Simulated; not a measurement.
Single-point calculation, with input and output: Mn3PdN (part 1 of 2)

Mn3PdN (Pm-3m, 5 atoms in the cell), computed with DFT r2SCAN, scalar-relativistic, plane waves, PAW, spin-polarised.

The structure derives from an entry of the Crystallography Open Database. It belongs to a series of runs on one base structure; here: volume × 0.94. Figures and captions count atoms from 1; the log counts them from 0 in places.

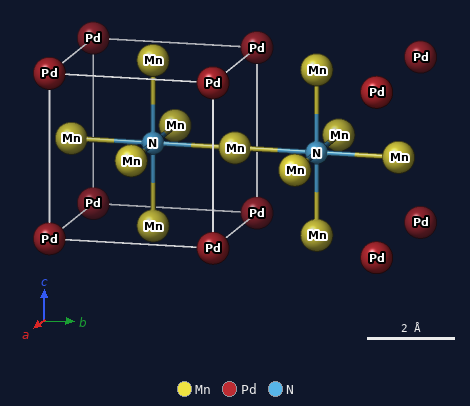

*The structure (ball-and-stick view of the cell of the calculation, repeated 1 × 2 × 1, seen slightly off an axis). An atom can appear more than once, as a periodic image.*

**Results in brief**

- outcome: converged
- space group (tolerance 0.01 Å): Pm-3m (221)
- electrons treated: 68
- free energy: −19084.8751 eV
- Fermi energy: 17.048 eV
- gap on the k-point mesh: none (metallic)
- net moment of the cell: 10.95 μB
- integrated absolute moment: 11.77 μB
- pressure: 9.83 GPa
- largest force (length of the vector): under 0.001 eV/Å
- hardware: 1 thread of Arm Neoverse V1, 24 GiB of memory available, shared host
- wall time: 86 s
- peak memory: 0.71 GiB

**Notes**

The electronic state found may not be the lowest one. Warnings of the run: another magnetic order may lie lower; the state was not tested for a lower one. The cell is under a pressure of 9.8 GPa at this level, so it is not at its equilibrium volume.

**Input**
```yaml
crystal:
  lattice:
    - [3.9130896054, 0.0, 0.0]
    - [0.0, 3.9130896054, 0.0]
    - [0.0, 0.0, 3.9130896054]
  atoms:
    - { symbol: Mn, position: [0.0, 0.5, 0.5], spin: 3.64 }
    - { symbol: Mn, position: [0.5, 0.0, 0.5], spin: 3.64 }
    - { symbol: Mn, position: [0.5, 0.5, 0.0], spin: 3.64 }
    - { symbol: Pd, position: [0.0, 0.0, 0.0], spin: 0.38 }
    - { symbol: "N", position: [0.5, 0.5, 0.5] }
basis:
  ecutwfc: 500
kpoints:
  mp_grid: { grid: [10, 10, 10] }
hamiltonian:
  xc: r2scan
scf:
  occupations: { method: gaussian, width: 0.1 }
output:
  forces: true
  stress: true
  eigenvalues: true
  populations: true
  write_density: true
  write_potential: true
  elf: true
  volumetric_format: npy
magnetization:
  spin_polarized: true
```

Launched with:
```bash
dft run input.yaml --threads 1 --pin off --max-ram 2560MiB --backend cpu --events-out ev --progress --plain --runs-dir out
```

**Output**
```
Engine: dft, aarch64-unknown-linux-gnu
Pseudopotentials: kind: paw
Pseudopotential: Mn, paw, valence charge 15, recommended cutoff 500 eV (meta_gga), Mn.paw
Pseudopotential: Pd, paw, valence charge 18, recommended cutoff 500 eV (meta_gga), Pd.paw
Pseudopotential: N, paw, valence charge 5, recommended cutoff 500 eV (meta_gga), N.paw
Functional definition: r2SCAN
  parameter k0 = 0.174
  parameter k1 = 0.065
  parameter a1 = 4.9479
  exchange = r2scan_x(k0 = k0, k1 = k1, a1 = a1)
  correlation = r2scan_c
Crystal: 5 atoms, lattice volume = 59.918 Å³
Basis set: ecut = 500 eV, 1503 PW (Γ), exchange–correlation on 120×120×120 points (64 copies of the dense FFT grid, shifted against one another)
Bands: 48, of which v1, the nominal top of the filled ones, is band 34 counted from 1 (33 counted from 0)
Symmetry: 48 space group operations
Space group: Pm-3m (ITA 221), of the structure as read, at distance tolerance 3.9e-5 Å
Magnetic group: BNS 221.92 (UNI 1594), of the structure as read, at distance tolerance 3.9e-5 Å
k-points: 56 of 1000
Non-local potential: Mn, projectors of the file, l = 0: 3, l = 1: 2, l = 2: 3, l = 3: 1
Non-local potential: Pd, projectors of the file, l = 0: 2, l = 1: 2, l = 2: 2, l = 3: 1
Non-local potential: N, projectors of the file, l = 0: 2, l = 1: 2, l = 2: 1
PAW form: soft (Blöchl's): semilocal exchange-correlation on the pseudo side does not see the compensation charge
PAW frozen core: Mn, regenerated for the run's functional (the file was generated under x = pbe(κ = 0.804, μ = 0.2195149727645171), c = pbe(β = 0.06672455060314922))
PAW frozen core: Pd, regenerated for the run's functional (the file was generated under x = pbe(κ = 0.804, μ = 0.2195149727645171), c = pbe(β = 0.06672455060314922))
PAW frozen core: N, regenerated for the run's functional (the file was generated under x = pbe(κ = 0.804, μ = 0.2195149727645171), c = pbe(β = 0.06672455060314922))
PAW one-centre angular grid: Mn, 590 points (default); XC on 160 Gauss nodes
PAW one-centre angular grid: Pd, 590 points (default); XC on 160 Gauss nodes
PAW one-centre angular grid: N, 302 points (default); XC on 160 Gauss nodes
Initial density: superposition of atomic densities (chi_scale 0.1, normalization cell, long waves kept (reshape's long-wave potential 0.01 eV rms))
Starting moments: Σ|m| = 11.3 μB on 4 of 5 sites
Initial wavefunctions: pseudopotential atomic-orbital guess
Functional: x = r2scan, c = r2scan; τ floored in thin density (d = 2e-4 eV/Å³)
SCF iter   1: F=—  HF=-19086.410957 eV  |F-HF|=—  |Δ(HF+E_count)|=         —  Δρ=1.27e-1 (↑1.27e-1 ↓1.24e-1)  dr2=6.03e1  dr2_τ=5.53e-1  dr2_m=3.17e-1  M=10.368 μB ∫|m|=10.712 μB  β_m=1.00  ethr=3.10e-3  ⟨swp⟩=6.0  Hψ=18013  notcnv=0  defer=50
Mixer restart at iter 1: flushing history
preconditioner: auto → Kerker (q_TF=auto, 2.786 Å⁻¹)  [metal: Δε(μ)=0.010 eV  Ē_g=9.339 eV  σ=0.100 eV  W_gap=0.06  n_scr=26 (ndim 8)  ℏωp=28.8 eV  f_vac=0.000  D(μ)=4.06/eV (n_scr^D=32)]
spin=Collinear: Kerker preconditioning applied to the charge; magnetization (m = ρ↑ − ρ↓) channel mixes plain (no charge-response kernel on spin).
SCF iter   2: F=—  HF=-19083.934506 eV  |F-HF|=—  |Δ(HF+E_count)|=    2.48e0  Δρ=3.46e-2 (↑3.01e-2 ↓3.46e-2)  dr2=3.53e0  dr2_τ=1.65e-1  dr2_m=7.20e-2  M=10.727 μB ∫|m|=11.299 μB  β_m=1.00  ethr=3.10e-3  ⟨swp⟩=3.0  Hψ=12066  notcnv=0  defer=446  κ⁻¹=1.0e0(r=1)
SCF iter   3: F=—  HF=-19084.394036 eV  |F-HF|=—  |Δ(HF+E_count)|=   4.60e-1  Δρ=1.59e-2 (↑1.59e-2 ↓1.48e-2)  dr2=4.80e-1  dr2_τ=4.55e-3  dr2_m=3.78e-3  M=10.736 μB ∫|m|=11.477 μB  β_m=1.00  ethr=3.10e-3  ⟨swp⟩=2.1  Hψ=7899  notcnv=0  defer=436  κ⁻¹=1.4e-2(r=2)
SCF iter   4: F=—  HF=-19084.646829 eV  |F-HF|=—  |Δ(HF+E_count)|=   2.53e-1  Δρ=1.16e-2 (↑1.16e-2 ↓1.11e-2)  dr2=2.03e-1  dr2_τ=2.51e-3  dr2_m=1.78e-3  M=10.773 μB ∫|m|=11.559 μB  β_m=1.00  ethr=7.06e-4  ⟨swp⟩=1.9  Hψ=6758  notcnv=0  defer=433  κ⁻¹=5.4e-4(r=3)
SCF iter   5: F=—  HF=-19084.836770 eV  |F-HF|=—  |Δ(HF+E_count)|=         —  Δρ=6.37e-3 (↑6.37e-3 ↓4.72e-3)  dr2=7.26e-2  dr2_τ=7.26e-4  dr2_m=2.57e-3  M=10.928 μB ∫|m|=11.743 μB  β_m=1.00  ethr=2.99e-4  ⟨swp⟩=2.4  Hψ=10066  notcnv=0  defer=429
Mixer restart at iter 5: flushing history
SCF iter   6: F=—  HF=-19084.842467 eV  |F-HF|=—  |Δ(HF+E_count)|=   5.70e-3  Δρ=3.76e-3 (↑3.61e-3 ↓3.76e-3)  dr2=3.14e-2  dr2_τ=3.67e-4  dr2_m=4.49e-5  M=10.930 μB ∫|m|=11.745 μB  β_m=1.00  ethr=1.07e-4  ⟨swp⟩=1.5  Hψ=6406  notcnv=0  defer=425  κ⁻¹=1.0e0(r=1)
SCF iter   7: F=—  HF=-19084.860911 eV  |F-HF|=—  |Δ(HF+E_count)|=   1.84e-2  Δρ=2.40e-3 (↑2.10e-3 ↓2.40e-3)  dr2=6.89e-3  dr2_τ=1.58e-4  dr2_m=8.49e-5  M=10.929 μB ∫|m|=11.747 μB  β_m=1.00  ethr=4.62e-5  ⟨swp⟩=1.8  Hψ=6652  notcnv=0  defer=425  κ⁻¹=8.7e-2(r=2)
SCF iter   8: F=—  HF=-19084.868935 eV  |F-HF|=—  |Δ(HF+E_count)|=   8.02e-3  Δρ=1.63e-3 (↑1.34e-3 ↓1.63e-3)  dr2=3.07e-3  dr2_τ=6.84e-5  dr2_m=4.21e-5  M=10.934 μB ∫|m|=11.753 μB  β_m=1.00  ethr=1.01e-5  ⟨swp⟩=2.3  Hψ=9355  notcnv=0  defer=422  κ⁻¹=1.4e-2(r=3)
SCF iter   9: F=—  HF=-19084.874689 eV  |F-HF|=—  |Δ(HF+E_count)|=   5.75e-3  Δρ=4.58e-4 (↑4.58e-4 ↓4.36e-4)  dr2=4.13e-4  dr2_τ=5.23e-6  dr2_m=5.38e-6  M=10.946 μB ∫|m|=11.764 μB  β_m=1.00  ethr=4.52e-6  ⟨swp⟩=2.0  Hψ=10164  notcnv=0  defer=422  κ⁻¹=1.0e-3(r=4)
SCF iter  10: F=—  HF=-19084.874970 eV  |F-HF|=—  |Δ(HF+E_count)|=   2.81e-4  Δρ=2.35e-4 (↑2.19e-4 ↓2.35e-4)  dr2=5.17e-5  dr2_τ=1.40e-6  dr2_m=1.37e-6  M=10.947 μB ∫|m|=11.766 μB  β_m=1.00  ethr=6.08e-7  ⟨swp⟩=2.0  Hψ=7353  notcnv=0  defer=422  κ⁻¹=1.6e-4(r=5)
SCF iter  11: F=—  HF=-19084.875041 eV  |F-HF|=—  |Δ(HF+E_count)|=   7.10e-5  Δρ=1.28e-4 (↑1.23e-4 ↓1.28e-4)  dr2=1.44e-5  dr2_τ=2.49e-7  dr2_m=4.55e-7  M=10.946 μB ∫|m|=11.766 μB  β_m=1.00  ethr=7.61e-8  ⟨swp⟩=2.0  Hψ=9096  notcnv=0  defer=422  κ⁻¹=6.8e-5(r=6)
SCF iter  12: F=—  HF=-19084.875068 eV  |F-HF|=—  |Δ(HF+E_count)|=   2.66e-5  Δρ=6.63e-5 (↑6.63e-5 ↓6.33e-5)  dr2=5.48e-6  dr2_τ=6.85e-8  dr2_m=1.72e-7  M=10.947 μB ∫|m|=11.766 μB  β_m=1.00  ethr=2.11e-8  ⟨swp⟩=2.2  Hψ=8128  notcnv=0  defer=422  κ⁻¹=4.5e-5(r=7)
SCF iter  13: F=—  HF=-19084.875074 eV  |F-HF|=—  |Δ(HF+E_count)|=   5.81e-6  Δρ=2.61e-5 (↑2.57e-5 ↓2.61e-5)  dr2=1.29e-6  dr2_τ=1.39e-8  dr2_m=4.68e-9  M=10.947 μB ∫|m|=11.766 μB  β_m=1.00  ethr=8.07e-9  ⟨swp⟩=2.2  Hψ=7997  notcnv=0  defer=422  κ⁻¹=3.1e-6(r=8)
SCF iter  14: F=—  HF=-19084.875074 eV  |F-HF|=—  |Δ(HF+E_count)|=   4.99e-7  Δρ=1.47e-5 (↑1.37e-5 ↓1.47e-5)  dr2=2.34e-7  dr2_τ=5.58e-9  dr2_m=7.00e-9  M=10.947 μB ∫|m|=11.766 μB  β_m=1.00  ethr=1.89e-9  ⟨swp⟩=2.1  Hψ=8072  notcnv=0  defer=422  κ⁻¹=2.2e-6(r=8)
SCF iter  15: F=—  HF=-19084.875075 eV  |F-HF|=—  |Δ(HF+E_count)|=   4.52e-7  Δρ=9.78e-6 (↑9.58e-6 ↓9.78e-6)  dr2=1.22e-7  dr2_τ=1.62e-9  dr2_m=1.47e-9  M=10.947 μB ∫|m|=11.766 μB  β_m=1.00  ethr=3.43e-10  ⟨swp⟩=2.3  Hψ=8703  notcnv=0  defer=422  κ⁻¹=5.9e-6(r=8)
SCF iter  16: F=—  HF=-19084.875075 eV  |F-HF|=—  |Δ(HF+E_count)|=   1.83e-7  Δρ=3.85e-6 (↑3.85e-6 ↓3.05e-6)  dr2=1.93e-8  dr2_τ=2.32e-10  dr2_m=8.78e-10  M=10.947 μB ∫|m|=11.766 μB  β_m=1.00  ethr=1.80e-10  ⟨swp⟩=2.5  Hψ=9152  notcnv=0  defer=422  κ⁻¹=2.1e-6(r=8)
SCF iter  17: F=-19084.875075 eV  HF=-19084.875075 eV  |F-HF|=6.75e-9  |Δ(HF+E_count)|=   7.47e-9  Δρ=2.78e-6 (↑2.78e-6 ↓2.06e-6)  dr2=8.18e-9  dr2_τ=1.95e-10  dr2_m=6.93e-10  M=10.947 μB ∫|m|=11.766 μB  ethr=2.84e-11  ⟨swp⟩=11.7  Hψ=32282  notcnv=0
SCF 1 converged in 17 iterations: F = -19084.875075 eV  dr2 = 8.18e-9
  greatest PAW one-centre occupation: 1.003 electrons in one spin orbital (limit 2), on the Mn atom at site 2 (counted from 0), in its partial waves of l = 1
```

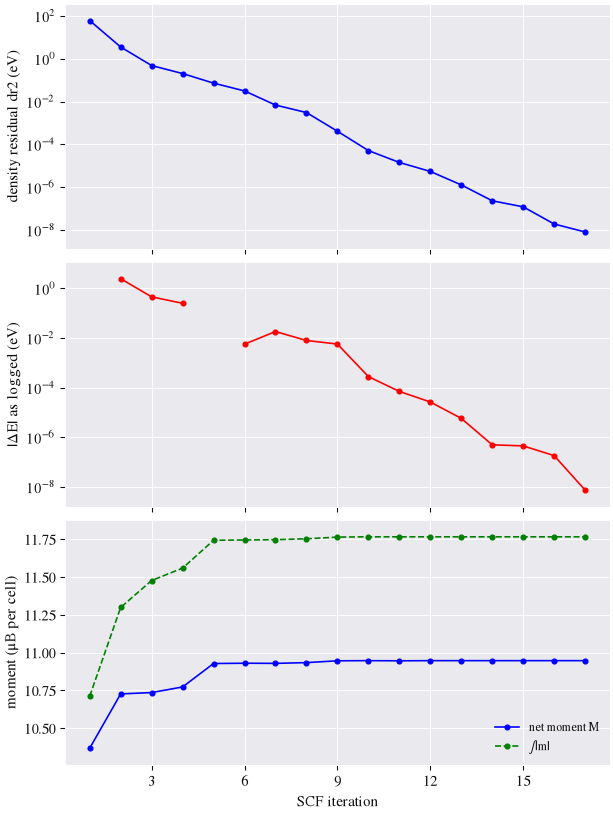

*Convergence of the self-consistent field: density residual dr2, size of the energy change and magnetic moment against the SCF iteration.*

The residual falls at every step. The net moment goes from 10.4 to 10.9 μB per cell.
